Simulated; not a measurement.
## Run report: AlNH4SF2, nudged elastic band

The run: nudged elastic band of AlNH4SF2. Method and program: RKS PBE0-D4/STO-3G.

Figures and captions count atoms from 1; the log counts them from 0 in places.

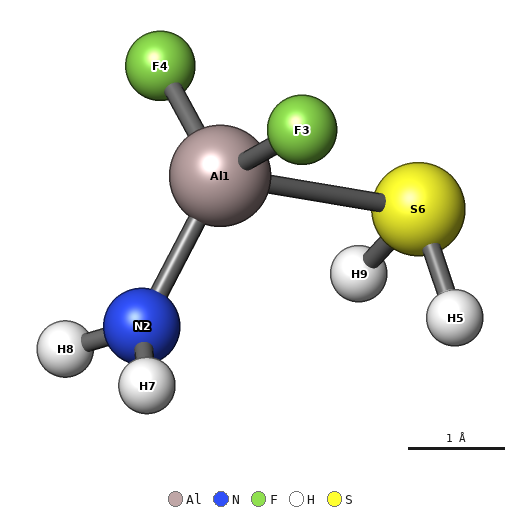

The input geometry (ball-and-stick view, seen at a tilt; atoms are numbered from 1 in the order of the input). Sticks mark near contacts. Bond lengths as drawn: Al–F 1.66 Å, Al–N 1.77 Å, Al–S 2.52 Å, H–N 1.01 Å and H–S 1.34 Å.

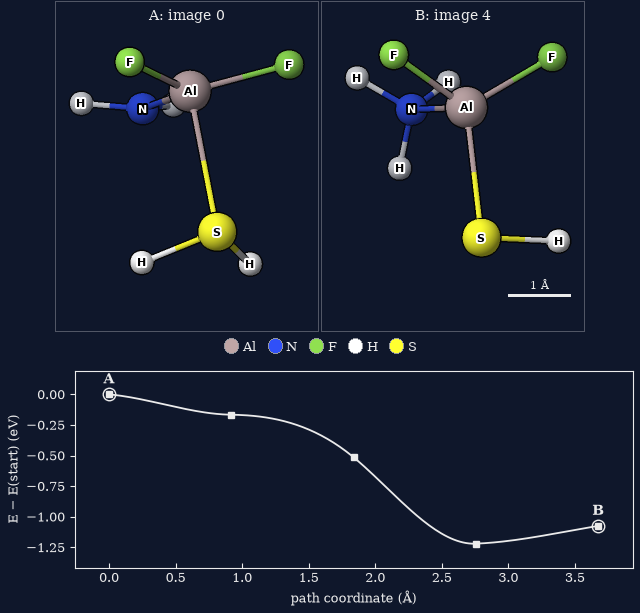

Images of the last band (counted from 0; ball-and-stick, seen at a tilt) above the energy along the path; the line is a cubic interpolation that uses the forces. No image lies above both ends; the end is 1.075 eV below the start. The path is 3.68 Å long. The band converged in 12 iterations. The end points carry forces over 0.1 eV/Å, so they aren't fully relaxed minima and the barriers are approximate.

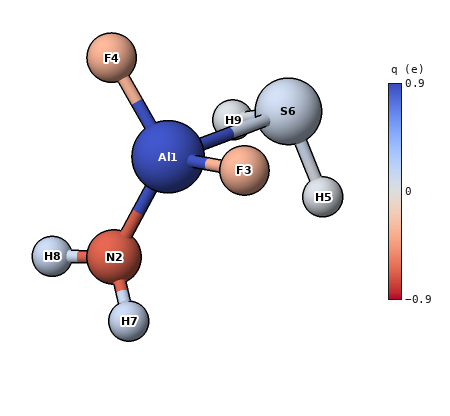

Mulliken charges, as the colour of each atom (ball-and-stick view, seen at a tilt; atoms are numbered from 1 in the order of the input). By element: Al +0.86, N −0.66, F −0.33, H +0.04 to +0.13 and S +0.11 e.

The input that produced these results follows, with the program's output.

Input
```yaml
crystal:
  periodic: [false, false, false]
  atoms:
    - {symbol: Al, position_ang: [-0.174265, -0.290736, -0.860755]}
    - {symbol: N, position_ang: [0.056000, 1.418935, -0.461166]}
    - {symbol: F, position_ang: [1.084869, -1.083919, -1.592741]}
    - {symbol: F, position_ang: [-1.725724, -0.820142, -1.111825]}
    - {symbol: H, position_ang: [1.190189, -0.913818, 1.693719]}
    - {symbol: S, position_ang: [0.076400, -1.555235, 1.300432]}
    - {symbol: H, position_ang: [0.914667, 1.915811, -0.631625]}
    - {symbol: H, position_ang: [-0.703617, 2.070322, -0.352303]}
    - {symbol: H, position_ang: [-0.718418, -0.741217, 2.016164]}
basis:
  gaussian: {orbitals: STO-3G}
hamiltonian: {xc: pbe0, dispersion: d4}
neb:
  images: 3
  climbing: false
  max_iterations: 40
  initial_path: idpp
  spring: 2.5
  final_atoms:
    - {symbol: Al, position_ang: [-0.136190, -0.721706, -0.475914]}
    - {symbol: N, position_ang: [0.334830, 1.194324, -0.073511]}
    - {symbol: F, position_ang: [0.910644, -0.947877, -1.745866]}
    - {symbol: F, position_ang: [-1.746388, -0.504140, -0.829653]}
    - {symbol: H, position_ang: [0.708019, 1.292402, 0.865627]}
    - {symbol: S, position_ang: [0.322413, -1.867119, 1.348718]}
    - {symbol: H, position_ang: [1.033349, 1.524711, -0.733044]}
    - {symbol: H, position_ang: [-0.487716, 1.784465, -0.155852]}
    - {symbol: H, position_ang: [-0.938860, -1.755061, 1.799397]}
```

Launched with:
```bash
dft run in.yaml --threads 3 --pin off --events-out ev --progress --plain --max-ram 6092MiB
```

What the program printed
```
Functional definition: PBE0
  name "PBE0"
  cite "Adamo & Barone, J. Chem. Phys. 110, 6158 (1999) doi:10.1063/1.478522"
  cite "Perdew, Burke & Ernzerhof, Phys. Rev. Lett. 77, 3865 (1996) doi:10.1103/PhysRevLett.77.3865"
  parent pbe
  parameter a = 0.25
  parameter kappa = 0.804
  parameter beta = 0.06672455060314922
  exchange = (1 - a)*pbe_x(kappa = kappa, mu = beta*pi^2/3) + a*exact_x
  correlation = pbe_c(beta = beta)
502 factors; integrals over basis functions are off by at most 1.3e-5 eV
mean field evaluation 1: about -24109.0421 eV, gradient 3.2e1 eV
mean field evaluation 2: about -24109.9829 eV, gradient 3.0e1 eV
mean field evaluation 4: about -24112.7914 eV, gradient 7.0e-1 eV
mean field evaluation 8: about -24112.7813 eV, gradient 1.1e-2 eV
mean field -24112.78134082 eV, -886.1283700448 hartree, gradient 4.2e-5 eV, S^2 0.000000; 0 other end points of the search recorded, 0 dependent functions left out
the calculation of the forces begins
reference -24112.78135690 eV, -886.1283706358 hartree; 29, 29 occupied and 8, 8 virtual orbitals, 502 factors
509 factors; integrals over basis functions are off by at most 4.7e-5 eV
mean field evaluation 16: about -24113.8646 eV, gradient 6.0e-1 eV
mean field -24113.85661487 eV, -886.1678856374 hartree, gradient 1.5e-5 eV, S^2 0.000000; 0 other end points of the search recorded, 0 dependent functions left out
[... from here on the field's lines of each further geometry are left out, up to the last ...]
WARN: NEB end point (image 0): max|allowed force component| = 2.512e0 eV/Å (the criterion of neb.relax_end_points is 1.000e-2). That is over neb.f_tol: it is no minimum, so the barrier can be far off. Relax it first
WARN: NEB end point (image 4): max|allowed force component| = 1.820e0 eV/Å (the criterion of neb.relax_end_points is 1.000e-2). That is over neb.f_tol: it is no minimum, so the barrier can be far off. Relax it first
NEB iter   1: max|band force component| = 4.721e0 eV/Å  barrier→ = 3.4402 eV  barrier← = 4.5148 eV  Δτ_max = 0.1991 Å  (118 SCF iters)
NEB iter   2: max|band force component| = 4.354e0 eV/Å  barrier→ = 1.9734 eV  barrier← = 3.0480 eV  Δτ_max = 0.2000 Å  (80 SCF iters)
NEB iter   3: max|band force component| = 6.088e0 eV/Å  barrier→ = 0.3963 eV  barrier← = 1.4709 eV  Δτ_max = 0.1007 Å  (70 SCF iters)
NEB iter   4: max|band force component| = 1.481e0 eV/Å  barrier→ = 0.0000 eV  barrier← = 1.0746 eV  Δτ_max = 0.2000 Å  (71 SCF iters)
NEB iter   5: max|band force component| = 1.667e0 eV/Å  barrier→ = 0.0000 eV  barrier← = 1.0746 eV  Δτ_max = 0.0988 Å  (72 SCF iters)
NEB iter   6: max|band force component| = 5.670e-1 eV/Å  barrier→ = 0.0000 eV  barrier← = 1.0746 eV  Δτ_max = 0.1084 Å  (71 SCF iters)
NEB iter   7: max|band force component| = 1.900e-1 eV/Å  barrier→ = 0.0000 eV  barrier← = 1.0746 eV  Δτ_max = 0.0758 Å  (74 SCF iters)
NEB iter   8: max|band force component| = 1.229e-1 eV/Å  barrier→ = 0.0000 eV  barrier← = 1.0746 eV  Δτ_max = 0.0527 Å  (72 SCF iters)
NEB iter   9: max|band force component| = 1.187e-1 eV/Å  barrier→ = 0.0000 eV  barrier← = 1.0746 eV  Δτ_max = 0.0211 Å  (75 SCF iters)
NEB iter  10: max|band force component| = 6.043e-2 eV/Å  barrier→ = 0.0000 eV  barrier← = 1.0746 eV  Δτ_max = 0.0258 Å  (76 SCF iters)
NEB iter  11: max|band force component| = 5.107e-2 eV/Å  barrier→ = 0.0000 eV  barrier← = 1.0746 eV  Δτ_max = 0.0049 Å  (71 SCF iters)
the calculation of the forces begins
reference -24112.81481385 eV, -886.1296001562 hartree; 29, 29 occupied and 8, 8 virtual orbitals, 503 factors
these checks for a lower state are left out or cut short: stability, starts, cluster_reference, orbital_swaps, neighbouring_geometries, increment
503 factors; integrals over basis functions are off by at most 1.9e-5 eV
mean field -24112.80250334 eV, -886.1291477531 hartree, gradient 1.9e-6 eV, S^2 0.000000; 0 other end points of the search recorded, 0 dependent functions left out
the calculation of the forces begins
reference -24112.80251861 eV, -886.1291483143 hartree; 29, 29 occupied and 8, 8 virtual orbitals, 503 factors
NEB iter  12: max|band force component| = 3.063e-2 eV/Å  barrier→ = 0.0000 eV  barrier← = 1.0746 eV  highest movable image's point: of a kind that is not told: the force calls were inconclusive, a negative curvature could not be distinguished from the path's own, the only one lies far off the path, or fixed occupations may fill a level only in part  Δτ_max = 0.0000 Å  (478 SCF iters)
Total energy: -24112.93773829 eV, -886.1341175460 hartree
Atom 0 at    -0.174265    -0.290736    -0.860755 Å, force    -0.082271    -0.172829    -0.396947 eV/Å
Atom 1 at     0.056000     1.418935    -0.461166 Å, force    -0.199285    -2.512469     0.215123 eV/Å
Atom 2 at     1.084869    -1.083919    -1.592741 Å, force    -0.529136     0.427861     0.285997 eV/Å
Atom 3 at    -1.725724    -0.820142    -1.111825 Å, force     0.661137     0.317370     0.082969 eV/Å
Atom 4 at     1.190189    -0.913818     1.693719 Å, force     0.306563     0.206120     0.218965 eV/Å
Atom 5 at     0.076400    -1.555235     1.300432 Å, force    -0.104412    -0.164429    -0.532444 eV/Å
Atom 6 at     0.914667     1.915811    -0.631625 Å, force     1.024944     0.733269    -0.252518 eV/Å
Atom 7 at    -0.703617     2.070322    -0.352303 Å, force    -0.900267     0.915320     0.078380 eV/Å
Atom 8 at    -0.718418    -0.741217     2.016164 Å, force    -0.177272     0.249788     0.300475 eV/Å
Dipole moment:     0.131504     0.088367     0.728901 e Å
```

The last band as extended XYZ (Å, eV, eV/Å)
```
9
Properties=species:S:1:pos:R:3:forces:R:3 image=0 energy=-24112.93772
Al   -0.1743   -0.2907   -0.8608   -0.0823  -0.1728  -0.3969
N     0.0560    1.4189   -0.4612   -0.1993  -2.5125   0.2151
F     1.0849   -1.0839   -1.5927   -0.5291   0.4279   0.2860
F    -1.7257   -0.8201   -1.1118    0.6611   0.3174   0.0830
H     1.1902   -0.9138    1.6937    0.3066   0.2061   0.2190
S     0.0764   -1.5552    1.3004   -0.1044  -0.1644  -0.5324
H     0.9147    1.9158   -0.6316    1.0249   0.7333  -0.2525
H    -0.7036    2.0703   -0.3523   -0.9003   0.9153   0.0784
H    -0.7184   -0.7412    2.0162   -0.1773   0.2498   0.3005
9
Properties=species:S:1:pos:R:3:forces:R:3 image=1 energy=-24113.10383
Al   -0.1634   -0.3191   -0.8590   -0.0036  -0.0128  -0.0077
N     0.2954    1.2785   -0.1750    0.0006   0.0014   0.0187
F     0.9243   -1.0986   -1.7994   -0.0019   0.0002  -0.0054
F    -1.7551   -0.6357   -1.0757   -0.0010   0.0022   0.0023
H     0.8771   -0.4223    1.7496   -0.0015   0.0141   0.0026
S     0.1729   -1.4788    1.2678    0.0052  -0.0026  -0.0006
H     1.0854    1.7246   -0.6948    0.0021   0.0004  -0.0033
H    -0.4684    1.9874   -0.2648    0.0047   0.0030  -0.0047
H    -0.9683   -1.0361    1.8514   -0.0046  -0.0059  -0.0018
9
Properties=species:S:1:pos:R:3:forces:R:3 image=2 energy=-24113.45168
Al   -0.1753   -0.4594   -0.8263   -0.0091  -0.1898   0.0764
N     0.4106    1.0929   -0.0003    0.0576  -0.2004   0.1927
F     0.9041   -1.1362   -1.8466   -0.0265  -0.0149  -0.0719
F    -1.7756   -0.5296   -1.1474   -0.0192   0.0107  -0.0377
H     0.5911    0.0233    1.2218   -0.2561   0.5862  -0.6257
S     0.1661   -1.3803    1.2986    0.1057   0.1436   0.0202
H     1.2281    1.5485   -0.4773    0.0525  -0.1513   0.2011
H    -0.3027    1.8664   -0.0102    0.0819  -0.1608   0.2808
H    -1.0463   -1.0255    1.7876    0.0132  -0.0233  -0.0358
9
Properties=species:S:1:pos:R:3:forces:R:3 image=3 energy=-24114.15754
Al   -0.2454   -0.6634   -0.6980    0.0133   0.0166   0.0011
N     0.4884    1.0567    0.0169   -0.0043   0.0062   0.0012
F     0.7986   -1.0757   -1.8886   -0.0044  -0.0027  -0.0069
F    -1.7868   -0.3090   -1.1245   -0.0012  -0.0065  -0.0112
H     0.5887    0.6225    0.9916   -0.0043  -0.0438   0.0121
S     0.0685   -1.5017    1.2730    0.0015   0.0089   0.0011
H     1.4331    1.3842   -0.2948   -0.0036   0.0028  -0.0023
H    -0.1146    1.9097    0.0900   -0.0051  -0.0034  -0.0011
H    -1.2304   -1.4233    1.6343    0.0080   0.0219   0.0059
9
Properties=species:S:1:pos:R:3:forces:R:3 image=4 energy=-24114.01229
Al   -0.2222   -0.6258   -0.5700   -0.1632  -0.9570   0.1333
N     0.5625    1.1034    0.1002   -0.8104  -1.8195  -0.5679
F     0.8862   -0.9244   -1.7709   -0.4698   0.1971   0.4522
F    -1.7165   -0.0525   -1.0213    0.6359  -0.1946   0.1747
H     0.8497    1.0257    1.0709    0.5173   0.0523   1.5209
S    -0.1796   -2.0242    1.1312    0.2095   0.9480  -1.0185
H     1.3749    1.3532   -0.4563    1.2633   0.5040  -0.7584
H    -0.1193    1.8525    0.0256   -0.9391   1.2602  -0.0538
H    -1.4355   -1.7079    1.4905   -0.2435   0.0095   0.1174
```

Summary

| quantity | value |
| --- | --- |
| outcome | converged |
| highest image above the start | 0.000 eV |
| highest image above the end | 1.075 eV |
| dipole moment (one image of the band) | 3.58 D |
| hardware | 3 CPU threads, shared host |
| wall time | 42 s (CPU time 1.8 min) |
| peak memory | 0.57 GiB |

Hardware: 3 threads of Intel Xeon at 2.3 GHz. The machine was shared with other jobs. The program was a development build.
